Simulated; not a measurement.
# Run report: C₄H₁₀Si, molecular dynamics

System: C₄H₁₀Si.
Method: RKS BLYP/6-31G*.

The geometry comes from this level: PBE0-D4/def2-TZVP. Figures and captions count atoms from 1; the log counts them from 0 in places.

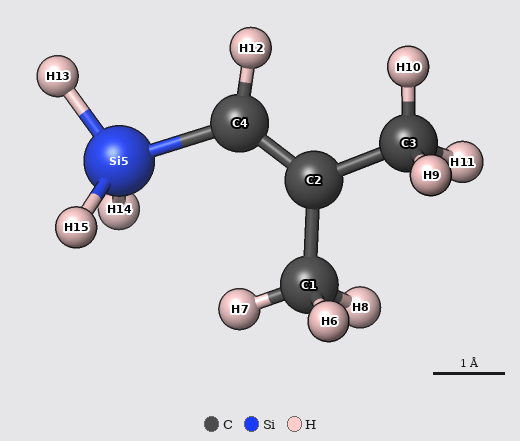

The starting structure (ball-and-stick view, seen at a tilt; atoms are numbered from 1 in the order of the input).

Input file
```yaml
crystal:
  periodic: [false, false, false]
  atoms:
    - {symbol: C, position_ang: [-1.315128, -0.507281, 0.451011]}
    - {symbol: C, position_ang: [0.172894, -0.359327, 0.426477]}
    - {symbol: C, position_ang: [0.901980, -1.180892, 1.442528]}
    - {symbol: C, position_ang: [0.812054, 0.442969, -0.432185]}
    - {symbol: Si, position_ang: [0.013046, 1.506112, -1.729774]}
    - {symbol: H, position_ang: [-1.712609, -0.227854, 1.432420]}
    - {symbol: H, position_ang: [-1.814750, 0.103450, -0.302523]}
    - {symbol: H, position_ang: [-1.599856, -1.551539, 0.284790]}
    - {symbol: H, position_ang: [0.575266, -0.921220, 2.455265]}
    - {symbol: H, position_ang: [1.981146, -1.039695, 1.379786]}
    - {symbol: H, position_ang: [0.681524, -2.245477, 1.309312]}
    - {symbol: H, position_ang: [1.898424, 0.477441, -0.363647]}
    - {symbol: H, position_ang: [1.073217, 2.238785, -2.471984]}
    - {symbol: H, position_ang: [-0.770815, 0.704364, -2.711391]}
    - {symbol: H, position_ang: [-0.918290, 2.509263, -1.140587]}
basis:
  gaussian: {orbitals: "6-31G*"}
hamiltonian: {xc: {name: BLYP}}
md: {timestep: 0.5 fs, n_steps: 20, ensemble: nve, temperature: 1500, initial_velocities: maxwell_boltzmann, seed: 256}
```

Run as:
```bash
dft run in.yaml --threads 4 --pin off --events-out ev --progress --plain --max-ram 10444MiB
```

What the program printed
```
Functional definition: BLYP
  name "BLYP"
  cite "Becke, Phys. Rev. A 38, 3098 (1988) doi:10.1103/PhysRevA.38.3098"
  cite "Lee, Yang & Parr, Phys. Rev. B 37, 785 (1988) doi:10.1103/PhysRevB.37.785"
  parameter beta = 0.0042
  parameter a = 0.04918
  parameter b = 0.132
  parameter c = 0.2533
  parameter d = 0.349
  exchange = b88_x(beta = beta)
  correlation = lyp_c(a = a, b = b, c = c, d = d)
1314 factors; their error is unknown
mean field evaluation 1: about -12173.0289 eV, gradient 6.8e1 eV
mean field evaluation 2: about -12157.9802 eV, gradient 9.7e1 eV
mean field evaluation 4: about -12184.7219 eV, gradient 7.8e0 eV
mean field evaluation 8: about -12184.7617 eV, gradient 3.6e-1 eV
mean field evaluation 16: about -12184.7620 eV, gradient 2.7e-5 eV
mean field -12184.76204524 eV, -447.7817460342 hartree, gradient 2.7e-5 eV, S^2 0.000000; 0 other end points of the search recorded, 0 dependent functions left out
the calculation of the forces begins
reference -12184.76238269 eV, -447.7817584354 hartree; 24, 24 occupied and 75, 75 virtual orbitals, 1314 factors
md step     0: t =     0.00 fs  T =  1500.0 K  F+E_penalty+E_count = -12184.76204524 eV  E_kin = 2.520570 eV  conserved = -12182.24147526 eV  (27 SCF iters)
these checks for a lower state are left out or cut short: starts, cluster_reference, orbital_swaps, neighbouring_geometries, increment
1314 factors; their error is unknown
mean field -12184.72376298 eV, -447.7803391871 hartree, gradient 7.7e-6 eV, S^2 0.000000; 0 other end points of the search recorded, 0 dependent functions left out
[... from here on the field's lines of each further geometry are left out, up to the last ...]
md step     1: t =     0.50 fs  T =  1477.8 K  F+E_penalty+E_count = -12184.72376298 eV  E_kin = 2.483242 eV  conserved = -12182.24052126 eV  (32 SCF iters)
md step     2: t =     1.00 fs  T =  1394.4 K  F+E_penalty+E_count = -12184.58144384 eV  E_kin = 2.343098 eV  conserved = -12182.23834600 eV  (31 SCF iters)
md step     3: t =     1.50 fs  T =  1268.7 K  F+E_penalty+E_count = -12184.36756926 eV  E_kin = 2.131849 eV  conserved = -12182.23572010 eV  (31 SCF iters)
md step     4: t =     2.00 fs  T =  1124.1 K  F+E_penalty+E_count = -12184.12236324 eV  E_kin = 1.888983 eV  conserved = -12182.23338004 eV  (32 SCF iters)
md step     5: t =     2.50 fs  T =   982.2 K  F+E_penalty+E_count = -12183.88230612 eV  E_kin = 1.650503 eV  conserved = -12182.23180334 eV  (32 SCF iters)
md step     6: t =     3.00 fs  T =   857.9 K  F+E_penalty+E_count = -12183.67258810 eV  E_kin = 1.441540 eV  conserved = -12182.23104791 eV  (31 SCF iters)
md step     7: t =     3.50 fs  T =   758.7 K  F+E_penalty+E_count = -12183.50578657 eV  E_kin = 1.274932 eV  conserved = -12182.23085453 eV  (32 SCF iters)
md step     8: t =     4.00 fs  T =   687.0 K  F+E_penalty+E_count = -12183.38535266 eV  E_kin = 1.154415 eV  conserved = -12182.23093738 eV  (31 SCF iters)
md step     9: t =     4.50 fs  T =   641.9 K  F+E_penalty+E_count = -12183.30979037 eV  E_kin = 1.078595 eV  conserved = -12182.23119490 eV  (33 SCF iters)
md step    10: t =     5.00 fs  T =   620.5 K  F+E_penalty+E_count = -12183.27441947 eV  E_kin = 1.042715 eV  conserved = -12182.23170476 eV  (31 SCF iters)
md step    11: t =     5.50 fs  T =   617.7 K  F+E_penalty+E_count = -12183.27061471 eV  E_kin = 1.038027 eV  conserved = -12182.23258781 eV  (31 SCF iters)
md step    12: t =     6.00 fs  T =   625.2 K  F+E_penalty+E_count = -12183.28445525 eV  E_kin = 1.050608 eV  conserved = -12182.23384686 eV  (31 SCF iters)
md step    13: t =     6.50 fs  T =   632.0 K  F+E_penalty+E_count = -12183.29720074 eV  E_kin = 1.061973 eV  conserved = -12182.23522770 eV  (31 SCF iters)
md step    14: t =     7.00 fs  T =   626.9 K  F+E_penalty+E_count = -12183.28962549 eV  E_kin = 1.053474 eV  conserved = -12182.23615158 eV  (31 SCF iters)
md step    15: t =     7.50 fs  T =   604.1 K  F+E_penalty+E_count = -12183.25094370 eV  E_kin = 1.015086 eV  conserved = -12182.23585776 eV  (33 SCF iters)
md step    16: t =     8.00 fs  T =   568.8 K  F+E_penalty+E_count = -12183.18967812 eV  E_kin = 0.955744 eV  conserved = -12182.23393449 eV  (33 SCF iters)
md step    17: t =     8.50 fs  T =   539.9 K  F+E_penalty+E_count = -12183.13837052 eV  E_kin = 0.907309 eV  conserved = -12182.23106140 eV  (30 SCF iters)
md step    18: t =     9.00 fs  T =   543.3 K  F+E_penalty+E_count = -12183.14204515 eV  E_kin = 0.912980 eV  conserved = -12182.22906505 eV  (33 SCF iters)
md step    19: t =     9.50 fs  T =   595.9 K  F+E_penalty+E_count = -12183.23095784 eV  E_kin = 1.001365 eV  conserved = -12182.22959285 eV  (32 SCF iters)
the calculation of the forces begins
reference -12183.39723423 eV, -447.7315901545 hartree; 24, 24 occupied and 75, 75 virtual orbitals, 1314 factors
1314 factors; their error is unknown
mean field evaluation 192: about -12183.3969 eV, gradient 1.8e-2 eV
mean field -12183.39689288 eV, -447.7315776104 hartree, gradient 2.9e-5 eV, S^2 0.000000; 1 other end points of the search recorded, 0 dependent functions left out
the calculation of the forces begins
reference -12183.39723422 eV, -447.7315901545 hartree; 24, 24 occupied and 75, 75 virtual orbitals, 1314 factors
md step    20: t =    10.00 fs  T =   692.9 K  F+E_penalty+E_count = -12183.39689288 eV  E_kin = 1.164332 eV  conserved = -12182.23256058 eV  (30 SCF iters)
```

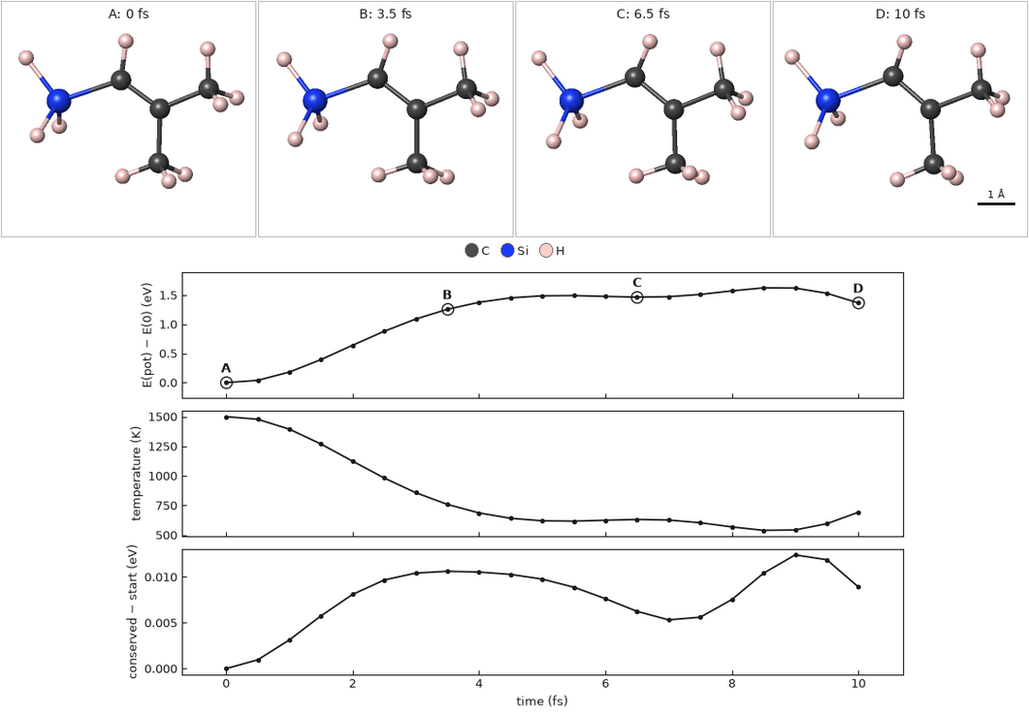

Frames of the molecular dynamics (ball-and-stick, seen at a tilt) above the curves, on which the letters mark them. The trajectory kept here has 21 frames over 10 fs. The temperature starts at 1500 K, ranges from 540 to 1500 K and averages 606 K over the second half. The potential energy ends 1.365 eV above its first value. The conserved quantity stays within 0.012 eV. After an unweighted best fit of the last frame on the first, the root-mean-square displacement is 0.19 Å.

```
Total energy: -12183.39723422 eV, -447.7315901545 hartree
Atom 0 at    -1.343037    -0.596859     0.503880 Å, force     1.982048     3.712627    -1.404031 eV/Å
Atom 1 at     0.148889    -0.345662     0.399590 Å, force     1.227886    -0.378528    -0.487253 eV/Å
Atom 2 at     0.872944    -1.153605     1.534430 Å, force    -0.628176     1.600438    -1.118235 eV/Å
Atom 3 at     0.899192     0.353052    -0.554397 Å, force    -2.487180     0.128006     2.231561 eV/Å
Atom 4 at     0.013554     1.581002    -1.740576 Å, force     1.758540    -1.555506    -1.013297 eV/Å
Atom 5 at    -1.462972    -0.411073     1.507915 Å, force    -1.198613     0.426717     2.926584 eV/Å
Atom 6 at    -1.880932     0.178928    -0.031418 Å, force    -0.642431     0.083597    -0.435471 eV/Å
Atom 7 at    -1.701396    -1.529173     0.309396 Å, force    -0.884927    -3.187423    -0.974619 eV/Å
Atom 8 at     0.435765    -1.035791     2.572856 Å, force     0.768192     0.217361    -0.830617 eV/Å
Atom 9 at     1.937878    -1.021761     1.352546 Å, force     0.533688     0.141149     0.958481 eV/Å
Atom 10 at     0.658329    -2.125562     1.197525 Å, force    -0.258713    -2.264617     0.032452 eV/Å
Atom 11 at     1.900393     0.379715    -0.177701 Å, force     1.212644     0.503830    -0.486545 eV/Å
Atom 12 at     1.056761     2.262431    -2.704172 Å, force    -0.823052     0.015949     0.972299 eV/Å
Atom 13 at    -0.538555     0.538725    -2.643075 Å, force    -0.662642     0.204618    -0.428156 eV/Å
Atom 14 at    -1.099915     2.375310    -1.159903 Å, force     0.102737     0.351782     0.056848 eV/Å
Dipole moment:    -0.101204    -0.075654     0.304722 e Å
```

Trajectory as extended XYZ (Å, eV, eV/Å), 7 of the 21 frames kept, from step=0 to step=20
```
15
Properties=species:S:1:pos:R:3:forces:R:3 step=0 time_fs=0.0 energy=-12184.76204 temperature=1500.0
C    -1.3151   -0.5073    0.4510   -0.2384  -0.0274   0.0060
C     0.1729   -0.3593    0.4265   -0.1644  -0.2413   0.2596
C     0.9020   -1.1809    1.4425    0.1123  -0.1055   0.1357
C     0.8121    0.4430   -0.4322    0.3764   0.4376  -0.4633
Si    0.0130    1.5061   -1.7298   -0.0114   0.1362  -0.1565
H    -1.7126   -0.2279    1.4324   -0.1909   0.0788   0.3188
H    -1.8148    0.1035   -0.3025   -0.2110   0.1560  -0.2002
H    -1.5999   -1.5515    0.2848   -0.1559  -0.3438  -0.0475
H     0.5753   -0.9212    2.4553   -0.0716   0.0437   0.3727
H     1.9811   -1.0397    1.3798    0.3727   0.0107   0.0224
H     0.6815   -2.2455    1.3093   -0.0370  -0.3799   0.0039
H     1.8984    0.4774   -0.3636    0.3380   0.0284  -0.0030
H     1.0732    2.2388   -2.4720    0.1183   0.1103  -0.1158
H    -0.7708    0.7044   -2.7114   -0.1095  -0.0587  -0.1586
H    -0.9183    2.5093   -1.1406   -0.1276   0.1548   0.0257
15
Properties=species:S:1:pos:R:3:forces:R:3 step=3 time_fs=1.5 energy=-12184.36757 temperature=1268.7
C    -1.3173   -0.5203    0.4517   -0.7888  -1.2362   1.4754
C     0.1650   -0.3574    0.4265    0.3407  -0.0543  -0.3394
C     0.9004   -1.1706    1.4728    0.0173  -1.6344  -3.1982
C     0.8263    0.4335   -0.4621    0.0481  -0.3348   0.9255
Si    0.0146    1.5205   -1.7304   -0.7989  -0.8119  -0.1686
H    -1.6468   -0.2252    1.5252   -0.0430  -0.4736  -1.3771
H    -1.7905    0.1487   -0.2662   -0.5292  -0.0765  -0.1682
H    -1.6339   -1.6519    0.2839    0.3892   1.9936   0.2273
H     0.5175   -0.9497    2.4178   -0.2553   0.4234   2.2104
H     1.9691   -1.0362    1.2915    0.3426   0.0055   0.7316
H     0.6589   -2.2674    1.2450    0.3062   0.8493   0.4858
H     1.9087    0.4226   -0.2796    0.1252   0.3461  -0.4367
H     1.0418    2.1976   -2.4875    0.6422   0.6553  -0.4810
H    -0.7379    0.6366   -2.7253    0.0680   0.3811   0.2364
H    -0.9677    2.4954   -1.1302    0.1358  -0.0327  -0.1232
15
Properties=species:S:1:pos:R:3:forces:R:3 step=7 time_fs=3.5 energy=-12183.50579 temperature=758.7
C    -1.3222   -0.5409    0.4569   -0.8089  -0.9242   2.0431
C     0.1555   -0.3550    0.4256    0.8739   0.0827  -0.9111
C     0.8983   -1.1614    1.5041   -0.2883  -1.9428  -4.4028
C     0.8456    0.4198   -0.4989    0.0478  -1.0343   2.5253
Si    0.0156    1.5386   -1.7314   -1.2163  -1.6483  -0.2737
H    -1.5619   -0.2378    1.6017   -0.3454  -0.7416  -2.2300
H    -1.7758    0.2046   -0.2222   -0.6217  -0.6413   0.1455
H    -1.6661   -1.7187    0.2900    0.6152   2.8979   0.2678
H     0.4341   -0.9747    2.4379    0.3640   0.2556   1.6695
H     1.9624   -1.0317    1.2007   -0.0996  -0.0544   1.5852
H     0.6393   -2.2677    1.1769    0.4943   1.3857   1.0124
H     1.9243    0.3622   -0.1842   -0.4587   0.7354  -1.0585
H     1.0219    2.1654   -2.5247    0.8593   0.9978  -0.6471
H    -0.6917    0.5603   -2.7352    0.1387   0.8258   0.5528
H    -1.0282    2.4753   -1.1209    0.4458  -0.1938  -0.2784
15
Properties=species:S:1:pos:R:3:forces:R:3 step=10 time_fs=5.0 energy=-12183.27442 temperature=620.5
C    -1.3277   -0.5584    0.4649   -0.5252   0.0106   1.7317
C     0.1502   -0.3531    0.4230    1.1738   0.1241  -1.1513
C     0.8962   -1.1586    1.5186   -1.0693  -1.2860  -3.3150
C     0.8600    0.4075   -0.5215   -0.1696  -1.2169   3.2716
Si    0.0153    1.5507   -1.7325   -0.7902  -1.8573  -0.5999
H    -1.5063   -0.2652    1.6055   -0.6870  -0.6613  -1.9318
H    -1.7802    0.2318   -0.1863   -0.5699  -0.9960   0.3187
H    -1.6755   -1.6985    0.3011    0.5210   2.4426   0.1484
H     0.3794   -0.9864    2.4962    1.3405  -0.0439  -0.1216
H     1.9563   -1.0294    1.1703   -0.1919  -0.0563   1.9188
H     0.6365   -2.2348    1.1499    0.4281   0.9800   1.1420
H     1.9262    0.3344   -0.1376   -0.5692   0.9162  -1.3543
H     1.0277    2.1653   -2.5681    0.4774   0.8601  -0.3297
H    -0.6538    0.5227   -2.7296    0.0687   0.9834   0.5897
H    -1.0631    2.4558   -1.1205    0.5628  -0.1992  -0.3173
15
Properties=species:S:1:pos:R:3:forces:R:3 step=13 time_fs=6.5 energy=-12183.29720 temperature=632.0
C    -1.3340   -0.5757    0.4760    0.2157   1.7017   0.9026
C     0.1469   -0.3509    0.4184    1.3603   0.0967  -1.2351
C     0.8922   -1.1580    1.5270   -1.5007  -0.1786  -2.1443
C     0.8742    0.3930   -0.5383   -0.7363  -1.0835   3.4829
Si    0.0144    1.5614   -1.7340    0.0043  -1.8664  -0.9786
H    -1.4654   -0.3064    1.5691   -1.0177  -0.3353  -0.7097
H    -1.7968    0.2381   -0.1439   -0.5255  -1.0578   0.2876
H    -1.6742   -1.6279    0.3151    0.0501   0.6251  -0.1846
H     0.3527   -0.9988    2.5531    1.8396  -0.1450  -1.2798
H     1.9466   -1.0283    1.1807    0.0124   0.0056   1.9158
H     0.6426   -2.1820    1.1470    0.1726  -0.1271   0.9290
H     1.9165    0.3261   -0.1197   -0.2484   0.9417  -1.3538
H     1.0434    2.1834   -2.6182   -0.0939   0.5595   0.1836
H    -0.6145    0.5060   -2.7116   -0.0827   0.9691   0.4611
H    -1.0861    2.4322   -1.1268    0.5502  -0.1057  -0.2767
15
Properties=species:S:1:pos:R:3:forces:R:3 step=17 time_fs=8.5 energy=-12183.13837 temperature=539.9
C    -1.3412   -0.5930    0.4928    1.9810   4.8210  -0.9089
C     0.1464   -0.3478    0.4089    1.3822  -0.1079  -1.0135
C     0.8828   -1.1571    1.5326   -1.2936   1.6250  -0.9233
C     0.8906    0.3708   -0.5511   -1.9097  -0.5016   2.9508
Si    0.0134    1.5735   -1.7371    1.1083  -1.7461  -1.1804
H    -1.4459   -0.3701    1.5072   -1.3042   0.3591   2.2371
H    -1.8368    0.2128   -0.0791   -0.5629  -0.5592  -0.0676
H    -1.6755   -1.5287    0.3246   -1.1807  -3.5859  -1.0067
H     0.3773   -1.0195    2.5862    1.5932  -0.0212  -1.5763
H     1.9356   -1.0262    1.2571    0.4731   0.1256   1.4840
H     0.6548   -2.1228    1.1715   -0.2861  -2.1340   0.2143
H     1.8986    0.3458   -0.1395    0.7040   0.7464  -0.8896
H     1.0597    2.2253   -2.6774   -0.6602   0.1923   0.7539
H    -0.5659    0.5151   -2.6734   -0.3871   0.6497   0.0385
H    -1.0992    2.3980   -1.1439    0.3426   0.1369  -0.1123
15
Properties=species:S:1:pos:R:3:forces:R:3 step=20 time_fs=10.0 energy=-12183.39689 temperature=692.9
C    -1.3430   -0.5969    0.5039    1.9820   3.7126  -1.4040
C     0.1489   -0.3457    0.3996    1.2279  -0.3785  -0.4873
C     0.8729   -1.1536    1.5344   -0.6282   1.6004  -1.1182
C     0.8992    0.3531   -0.5544   -2.4872   0.1280   2.2316
Si    0.0136    1.5810   -1.7406    1.7585  -1.5555  -1.0133
H    -1.4630   -0.4111    1.5079   -1.1986   0.4267   2.9266
H    -1.8809    0.1789   -0.0314   -0.6424   0.0836  -0.4355
H    -1.7014   -1.5292    0.3094   -0.8849  -3.1874  -0.9746
H     0.4358   -1.0358    2.5729    0.7682   0.2174  -0.8306
H     1.9379   -1.0218    1.3525    0.5337   0.1411   0.9585
H     0.6583   -2.1256    1.1975   -0.2587  -2.2646   0.0325
H     1.9004    0.3797   -0.1777    1.2126   0.5038  -0.4865
H     1.0568    2.2624   -2.7042   -0.8231   0.0159   0.9723
H    -0.5386    0.5387   -2.6431   -0.6626   0.2046  -0.4282
H    -1.0999    2.3753   -1.1599    0.1027   0.3518   0.0568
```

Results in brief

| quantity | value |
| --- | --- |
| outcome | finished |
| mean temperature over the second half | 606 K |
| trajectory | 20 steps, 10 fs |
| ensemble | nve |
| temperature in the input | 1500 K |
| time step | 0.5 fs |
| potential energy (last step) | −12183.3972 eV |
| SCF solution under orbital rotations (last step) | stable |
| largest force (length of the vector) (last step) | 4.437 eV/Å |
| dipole moment (last step) | 1.58 D |
| hardware | 4 threads of Arm Neoverse V2, 23 GiB of memory available, shared host |
| wall time | 22 s (CPU time 82 s) |
| peak memory | 0.15 GiB |

Remarks

So short a trajectory is not equilibrated.
